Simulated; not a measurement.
# How the valence spectrum of BaZrS₃ changes with photon energy

BaZrS₃ in the orthorhombic space group Pnma, a = 7.134 Å, b = 10.042 Å and c = 7.064 Å. Computed with LDA (a plane-wave cutoff of 420 eV and 4 × 2 × 4 k-points); the density of states was taken on 6 × 4 × 6 k-points. Each shell's density of states is weighted with its atomic cross section and broadened (Gaussian of 0.45 eV, Lorentzian of 0.05 eV growing by 0.05 eV per eV of depth).

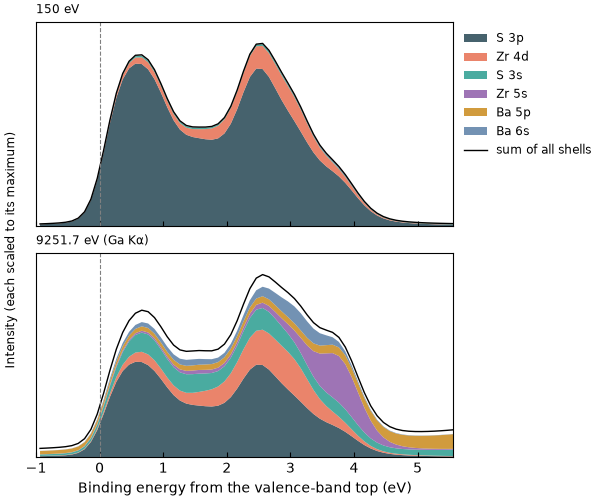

At 150 eV the plotted intensity is mostly S 3p (88 %). At 9251.7 eV the plotted intensity is a mix of S 3p (45 %), S 3s (13 %) and Zr 4d (13 %). The share of S 3s grows the most on going to the higher photon energy. Between 150 and 9251.7 eV the cross section per electron falls by a factor of 140000 for S 3p and of 54000 for Zr 4d. Other strong lines lie outside the plot: S 3s at 10.9 eV (with 150 eV photons), Ba 5p at 11.8 eV (with 9251.7 eV photons) and Zr 4p at 26.7 eV (with 9251.7 eV photons). Spin–orbit coupling, left out here, splits the Ba 5p line. With the lifetime broadening chosen here, their tails reach into the plot and count in the shares.

Kohn–Sham levels stand in for ionisation energies here, which is an approximation. Spin–orbit coupling is left out; it splits the Ba 5p level in two, over 1 eV apart.

Measured cost: 2.4 min on 4 threads of Arm Neoverse V2, shared host (SCF, bands and DOS, LDA, BaZrS3, 20 atoms, k-mesh 4×2×4, cutoff 420 eV, dense mesh 6×4×6).
